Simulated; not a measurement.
# Valence spectra of 1T-ZrS₂ monolayer compressed by 2 % from ultraviolet to X-rays

1T-ZrS₂ monolayer compressed by 2 %, with a = 3.557 Å in the plane. A PBEsol calculation by the program (a plane-wave cutoff of 420 eV and 12 × 12 × 1 k-points). Each shell's density of states is weighted with its atomic cross section and broadened (Gaussian of 0.35 eV, Lorentzian of 0.2 eV). Atoms further below the surface count less.

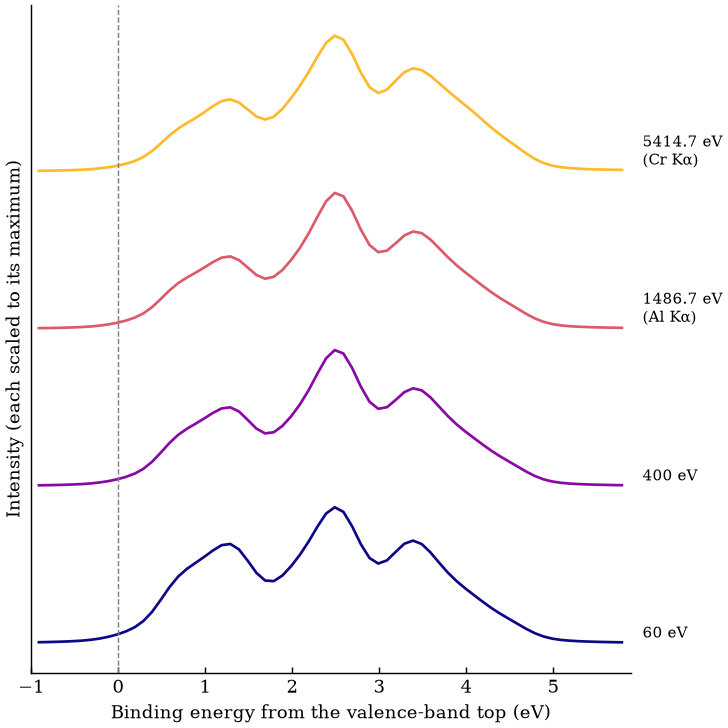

Shares of the plotted intensity:

| photon energy | S 3p (%) | Zr 4d (%) | S 3s (%) | Zr 5s (%) |
| --- | --- | --- | --- | --- |
| 60 eV | 87 | 10 | 3 | 0 |
| 400 eV | 67 | 30 | 3 | 0 |
| 1486.7 eV (Al Kα) | 58 | 34 | 6 | 1 |
| 5414.7 eV (Cr Kα) | 49 | 26 | 17 | 6 |

The strongest peak in the plot stays near 2.5 eV at every photon energy. Zr 4d gives 10 % of the plotted intensity at 60 eV and 26 % at 5414.7 eV. Other strong lines lie outside the plot: S 3s at 11.6 eV and Zr 4p at 26.8 eV.

The levels are Kohn–Sham ones, so measured peaks can lie elsewhere, and satellites and background are missing.

Run time: 9.2 s on 4 threads of Intel Xeon at 2.50GHz (Skylake/Cascade Lake), shared host (SCF, states at listed k-points and DOS, PBEsol, ZrS2, 3 atoms, k-mesh 12×12×1, cutoff 420 eV).
